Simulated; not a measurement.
# Geometry relaxation of MoHS₂ (part 1 of 3)

- system: MoHS₂ (slab, 4 atoms in the cell)
- method: DFT PBE+D3(BJ), scalar-relativistic, plane waves, PAW, PAW set soft_1, spin-polarised

The structure derives from an entry of the Crystallography Open Database. The input holds or restrains some coordinates. Forces given for the steps count only the free coordinates. Figures and captions count atoms from 1; the log counts them from 0 in places.

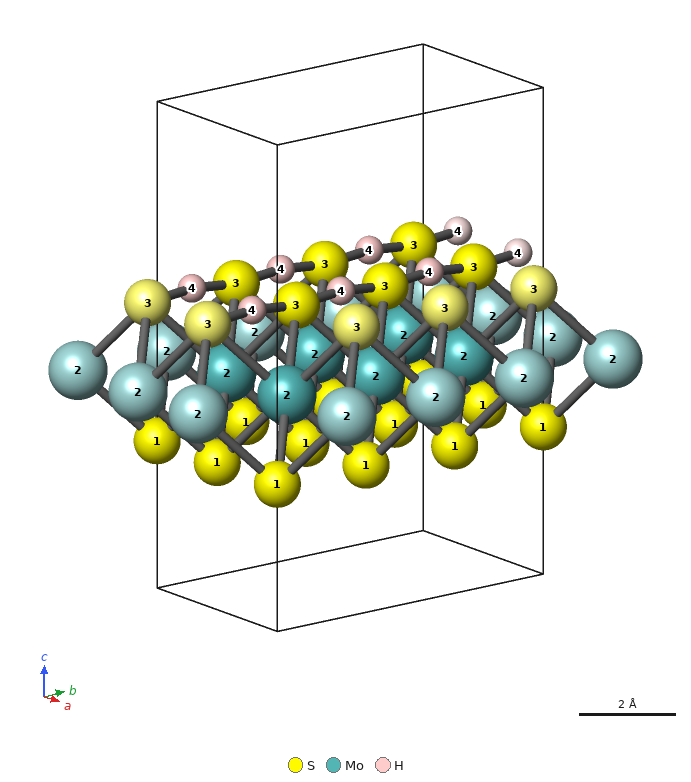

The structure as given in the input (ball-and-stick view of the 2 × 3 repeat of the cell, with the vacuum cut short, seen slightly off an axis; neighbours outside the cell are drawn fainter; atoms are numbered from 1 in the order of the input). An atom can appear more than once, as a periodic image.

Input file:
```yaml
crystal:
  lattice:
    - [3.1346592718, 0.0, 0.0]
    - [-1.5673296359, 2.7146945616, 0.0]
    - [0.0, 0.0, 18.7187882837]
  atoms:
    - { symbol: S, position: [0.0, 0.0, 0.2136890454] }
    - { symbol: Mo, position: [0.6666666667, 0.3333333333, 0.2996665199] }
    - { symbol: S, position: [0.3333333333, 0.6666666667, 0.3856439944] }
    - { symbol: H, position: [0.3333333333, 1.1666666667, 0.3909777478], spin: 1.0 }
basis:
  ecutwfc: 420
kpoints:
  mp_grid: { grid: [9, 9, 1] }
hamiltonian:
  xc: pbe
  pseudopotentials: { kind: paw, paw: { folder: soft_1 } }
  dispersion: d3bj
scf:
  occupations: { method: gaussian, width: 0.1 }
output:
  forces: true
  eigenvalues: true
  populations: true
  write_density: true
  write_potential: true
  elf: true
  volumetric_format: npy
magnetization:
  spin_polarized: true
relax:
  adjacent_minimum: "off"
  f_tol: 0.025
  max_steps: 16
  constraints: [{ sites: [0, 1, 2] }, { sites: [3], fix: xy }]
efield:
  axis: 3
  dipole_correction: true
  ramp_width: 0.04
```

Run as:
```bash
dft run input.yaml --threads 1 --pin off --max-ram 3072MiB --backend cpu --events-out ev --progress --plain --runs-dir out
```

Output:
```
Engine: dft, x86_64-unknown-linux-gnu
Pseudopotentials: kind: paw
Pseudopotential: S, paw, valence charge 6, recommended cutoff 420 eV (normal), [file]
Pseudopotential: Mo, paw, valence charge 14, recommended cutoff 420 eV (normal), [file]
Pseudopotential: H, paw, valence charge 1, recommended cutoff 420 eV (normal), [file]
Functional definition: PBE
  parameter kappa = 0.804
  parameter beta = 0.06672455060314922
  exchange = pbe_x(kappa = kappa, mu = beta*pi^2/3)
  correlation = pbe_c(beta = beta)
Crystal: 4 atoms, lattice volume = 159.290 Å³
Basis set: ecut = 420 eV, 3075 PW (Γ), exchange–correlation on 48×48×256 points (8 copies of the dense FFT grid, shifted against one another)
Bands: 18, of which v1, the nominal top of the filled ones, is band 14 counted from 1 (13 counted from 0)
Symmetry: 2 space group operations
k-points: 25 of 81 (time reversal used)
Non-local potential: S, projectors of the file, l = 0: 2, l = 1: 2, l = 2: 1
Non-local potential: Mo, projectors of the file, l = 0: 3, l = 1: 2, l = 2: 2, l = 3: 1
Non-local potential: H, projectors of the file, l = 0: 2, l = 1: 1
PAW form: soft (Blöchl's): semilocal exchange-correlation on the pseudo side does not see the compensation charge
PAW one-centre angular grid: S, 110 points (default); XC on 64 Gauss nodes
PAW one-centre angular grid: Mo, 590 points (default); XC on 64 Gauss nodes
PAW one-centre angular grid: H, 110 points (default); XC on 64 Gauss nodes
Initial density: superposition of atomic densities (neutral atoms: chi_scale 0, normalization atom)
Starting moments: Σ|m| = 1 μB on 1 of 4 sites
Initial wavefunctions: pseudopotential atomic-orbital guess
Functional: x = pbe(κ = 0.804, μ = 0.2195149727645171), c = pbe(β = 0.06672455060314922)
SCF iter   1: F=—  HF=-6778.001443 eV  |F-HF|=—  |Δ(HF+E_count)|=         —  Δρ=2.87e-2 (↑2.53e-2 ↓2.87e-2)  dr2=6.22e0  dr2_m=1.98e-1  M=0.260 μB ∫|m|=0.316 μB  β_m=0.30  ethr=3.10e-3  p=-0.000 e·Å  D=-1.13e-6 V/Å  ΔV_dip=0.00 eV  dr2_dipole=1.20e-1  V_vac-E_F(+/−)=5.46/5.46 eV  ⟨swp⟩=11.5  Hψ=7469  notcnv=0
efield: sawtooth ramp at fractional position 0.7823 (placed from the atoms, in the widest stretch of the axis that holds none; the zero of the levels goes with the place), width 0.0400; the density the first Hamiltonian is built on has a dipole p = -0.000 e·Å; the dipole correction subtracts the counter field D = -1.13e-6 V/Å, which shifts the + side's vacuum level by +0.00 eV against the − side's; the planar-averaged density in the ramp window peaks in size at 2.4e-6 e/Å³
preconditioner: auto → LDOS  [metal: Δε(μ)=0.006 eV  Ē_g=9.495 eV  σ=0.100 eV  W_gap=0.03  n_scr=12 (ndim 8)  ℏωp=12.8 eV  f_vac=0.625  D(μ)=1.62/eV (n_scr^D=8)]
spin=Collinear: LDOS preconditioning applied to the charge; magnetization (m = ρ↑ − ρ↓) channel mixes plain (no charge-response kernel on spin).
SCF iter   2: F=—  HF=-6777.389820 eV  |F-HF|=—  |Δ(HF+E_count)|=   6.12e-1  Δρ=2.02e-2 (↑1.64e-2 ↓2.02e-2)  dr2=2.58e0  dr2_m=1.33e-1  M=0.232 μB ∫|m|=0.270 μB  β_m=0.30  ethr=3.10e-3  p=0.015 e·Å  D=1.75e-2 V/Å  ΔV_dip=-0.33 eV  dr2_dipole=3.40e-2  V_vac-E_F(+/−)=5.02/5.35 eV  ⟨swp⟩=2.7  Hψ=1999  notcnv=0  defer=20  κ⁻¹=1.0e0(r=1)
SCF iter   3: F=—  HF=-6777.072517 eV  |F-HF|=—  |Δ(HF+E_count)|=   3.17e-1  Δρ=1.05e-2 (↑8.51e-3 ↓1.05e-2)  dr2=1.43e-1  dr2_m=9.34e-2  M=0.112 μB ∫|m|=0.182 μB  β_m=0.30  ethr=3.10e-3  p=0.042 e·Å  D=4.81e-2 V/Å  ΔV_dip=-0.90 eV  dr2_dipole=9.45e-3  V_vac-E_F(+/−)=4.36/5.26 eV  ⟨swp⟩=3.4  Hψ=2209  notcnv=0  defer=20  κ⁻¹=9.5e-3(r=2)
SCF iter   4: F=—  HF=-6777.147981 eV  |F-HF|=—  |Δ(HF+E_count)|=   7.55e-2  Δρ=7.79e-3 (↑6.03e-3 ↓7.79e-3)  dr2=7.52e-2  dr2_m=5.74e-2  M=0.086 μB ∫|m|=0.142 μB  β_m=0.30  ethr=5.30e-4  p=0.038 e·Å  D=4.32e-2 V/Å  ΔV_dip=-0.81 eV  dr2_dipole=2.25e-5  V_vac-E_F(+/−)=4.44/5.25 eV  ⟨swp⟩=3.3  Hψ=2268  notcnv=0  defer=8  κ⁻¹=3.5e-3(r=3)
SCF iter   5: F=—  HF=-6777.184232 eV  |F-HF|=—  |Δ(HF+E_count)|=   3.63e-2  Δρ=5.33e-3 (↑4.68e-3 ↓5.33e-3)  dr2=2.97e-3  dr2_m=3.58e-2  M=0.063 μB ∫|m|=0.116 μB  β_m=0.30  ethr=2.78e-4  p=0.042 e·Å  D=4.83e-2 V/Å  ΔV_dip=-0.90 eV  dr2_dipole=2.42e-4  V_vac-E_F(+/−)=4.32/5.22 eV  ⟨swp⟩=2.3  Hψ=1489  notcnv=0  defer=8  κ⁻¹=1.1e-4(r=4)
SCF iter   6: F=—  HF=-6777.210042 eV  |F-HF|=—  |Δ(HF+E_count)|=   2.58e-2  Δρ=4.02e-3 (↑3.76e-3 ↓4.02e-3)  dr2=4.88e-4  dr2_m=2.19e-2  M=0.052 μB ∫|m|=0.095 μB  β_m=0.30  ethr=1.10e-5  p=0.042 e·Å  D=4.76e-2 V/Å  ΔV_dip=-0.89 eV  dr2_dipole=2.50e-6  V_vac-E_F(+/−)=4.31/5.20 eV  ⟨swp⟩=2.7  Hψ=1711  notcnv=0  defer=8  κ⁻¹=4.2e-5(r=5)
SCF iter   7: F=—  HF=-6777.224778 eV  |F-HF|=—  |Δ(HF+E_count)|=   1.47e-2  Δρ=3.15e-3 (↑2.90e-3 ↓3.15e-3)  dr2=4.54e-4  dr2_m=1.33e-2  M=0.045 μB ∫|m|=0.080 μB  β_m=0.39  ethr=1.81e-6  p=0.042 e·Å  D=4.74e-2 V/Å  ΔV_dip=-0.89 eV  dr2_dipole=4.40e-6  V_vac-E_F(+/−)=4.32/5.21 eV  ⟨swp⟩=2.9  Hψ=1543  notcnv=0  defer=8
Mixer restart at iter 7: flushing history
spin-set hold released at iteration 7 (site moments contracting): the magnetisation degrees of freedom join the quasi-Newton model from the next iteration; the mixer history was flushed
SCF iter   8: F=—  HF=-6777.235740 eV  |F-HF|=—  |Δ(HF+E_count)|=   1.10e-2  Δρ=2.25e-3 (↑2.07e-3 ↓2.25e-3)  dr2=1.51e-4  dr2_m=6.79e-3  M=0.037 μB ∫|m|=0.065 μB  β_m=0.65  ethr=1.68e-6  p=0.042 e·Å  D=4.76e-2 V/Å  ΔV_dip=-0.89 eV  dr2_dipole=4.62e-7  V_vac-E_F(+/−)=4.31/5.20 eV  ⟨swp⟩=2.8  Hψ=1468  notcnv=0  defer=8
density mixer auto → msr1: a metal under ldos (density of states about μ 1.12 of a free-electron gas's, 12 screened modes)
SCF iter   9: F=—  HF=-6777.247710 eV  |F-HF|=—  |Δ(HF+E_count)|=   1.20e-2  Δρ=2.64e-4 (↑2.64e-4 ↓2.43e-4)  dr2=4.49e-5  dr2_m=9.08e-5  M=0.008 μB ∫|m|=0.015 μB  β_m=0.77  ethr=5.59e-7  p=0.042 e·Å  D=4.75e-2 V/Å  ΔV_dip=-0.89 eV  dr2_dipole=6.83e-6  V_vac-E_F(+/−)=4.30/5.19 eV  ⟨swp⟩=4.2  Hψ=2360  notcnv=0  defer=8
SCF iter  10: F=—  HF=-6777.247908 eV  |F-HF|=—  |Δ(HF+E_count)|=   1.98e-4  Δρ=1.10e-4 (↑1.10e-4 ↓1.10e-4)  dr2=1.36e-5  dr2_m=1.68e-5  M=0.003 μB ∫|m|=0.007 μB  β_m=0.88  ethr=5.79e-8  p=0.042 e·Å  D=4.80e-2 V/Å  ΔV_dip=-0.90 eV  dr2_dipole=1.55e-6  V_vac-E_F(+/−)=4.30/5.20 eV  ⟨swp⟩=21.5  Hψ=11369  notcnv=0
SCF iter  11: F=—  HF=-6777.247947 eV  |F-HF|=—  |Δ(HF+E_count)|=   3.89e-5  Δρ=2.72e-5 (↑2.72e-5 ↓2.62e-5)  dr2=5.33e-6  dr2_m=7.27e-7  M=0.000 μB ∫|m|=0.001 μB  β_m=0.87  ethr=5.05e-8  p=0.042 e·Å  D=4.77e-2 V/Å  ΔV_dip=-0.89 eV  dr2_dipole=7.44e-7  V_vac-E_F(+/−)=4.30/5.19 eV  ⟨swp⟩=16.9  Hψ=9770  notcnv=0
SCF iter  12: F=—  HF=-6777.247948 eV  |F-HF|=—  |Δ(HF+E_count)|=   6.07e-7  Δρ=9.96e-6 (↑9.96e-6 ↓9.78e-6)  dr2=4.51e-7  dr2_m=6.29e-8  M=0.000 μB ∫|m|=0.000 μB  β_m=0.78  ethr=1.98e-8  p=0.042 e·Å  D=4.78e-2 V/Å  ΔV_dip=-0.90 eV  dr2_dipole=5.74e-11  V_vac-E_F(+/−)=4.30/5.20 eV  ⟨swp⟩=15.6  Hψ=9015  notcnv=0
SCF iter  13: F=—  HF=-6777.247948 eV  |F-HF|=—  |Δ(HF+E_count)|=   1.66e-8  Δρ=3.26e-6 (↑3.16e-6 ↓3.26e-6)  dr2=6.30e-9  dr2_m=1.41e-8  M=0.000 μB ∫|m|=0.000 μB  β_m=0.87  ethr=1.67e-9  p=0.042 e·Å  D=4.78e-2 V/Å  ΔV_dip=-0.89 eV  dr2_dipole=1.43e-10  V_vac-E_F(+/−)=4.30/5.20 eV  ⟨swp⟩=13.2  Hψ=8076  notcnv=0
SCF iter  14: F=-6777.247948 eV  HF=-6777.247948 eV  |F-HF|=1.45e-10  |Δ(HF+E_count)|=   2.71e-8  Δρ=1.28e-6 (↑1.28e-6 ↓1.16e-6)  dr2=2.80e-9  dr2_m=1.75e-9  M=0.000 μB ∫|m|=0.000 μB  ethr=2.33e-11  p=0.042 e·Å  D=4.78e-2 V/Å  ΔV_dip=-0.89 eV  dr2_dipole=7.84e-12  V_vac-E_F(+/−)=4.30/5.20 eV  ⟨swp⟩=10.4  Hψ=6581  notcnv=0
WARN: the starting moments were not kept: the SCF closed with an absolute magnetisation of 7.1e-5 μB, where they sum to 1 μB in size (1 site). That is at most 0.1 of that sum. Measured as dr2_m measures the in/out step, that magnetisation stands 8.3e-10 eV from none, at or under the dr2_threshold of 1.6e-5 eV: it is no larger than a step whose dr2_m would equal this threshold. The system may hold no moment; this SCF shows only that its start led to no more than that. To try another start: raise the starting moments (crystal.atoms[].spin, magnetization.per_species, magnetization.initial_magnetization, or on a non-collinear deck that types none of these the spinor_matrix: blocks that start its atoms; where the total moment is fixed, keep their sum and leave initial_magnetization as it is; typed ones take the place of any that the run laid by itself, positive ones on a crystal's lanthanoids without a Hubbard term where scf.initial_density.shell_occupations: [] is typed) or, if the notice of its spin-set hold's release reads "site moments contracting" or "site moments show no strong build", lengthen the hold (scf.mixing.spin_hold: { on: { confirm: 4 } }). Each may lead to a state that holds a moment. A second SCF, from the converged charge density, with the starting moments and any scf.initial_density.shell_occupations laid on it anew, would have followed, and was not run: the deck does not ask for one (magnetization.retry_lost_moments is false, the default). To let it run, set magnetization.retry_lost_moments: true and run the deck again, where that key's refused combinations let it; where memory then withholds it, that run's warning says so.
SCF 1 converged in 14 iterations: F = -6777.247948 eV  dr2 = 2.80e-9
  greatest PAW one-centre occupation: 0.999 electrons in one spin orbital (limit 2), on the Mo atom at site 1 (counted from 0), in its partial waves of l = 0
relax step   1: F+E_penalty+E_count = -6777.24794776 eV  Δ(F+E_penalty+E_count) = +0.000e0 eV  max|allowed force component| = 4.448e-1 eV/Å  Δτ_max = 0.0000 Å  (14 SCF iters, dr2 threshold 1.56e-5 eV, accepted)
Initial density: handed on by an earlier stage of this run
Starting moments: Σ|m| = 1 μB on 1 of 4 sites; this step starts from the density that it was given
Initial wavefunctions: those handed on with the density
iter 1 solved again at ethr=1.86e-5 eV; its pass at ethr=3.10e-3 eV (dr2=5.03e-3 eV) is discarded
```

The PBE+D3(BJ) relaxation behind this (4 atoms in its input) took 89 s of wall time on one thread of Intel Xeon 6975P-C (Granite Rapids), with a peak memory of 0.51 GiB. The host was shared with other jobs. The program was a development build.
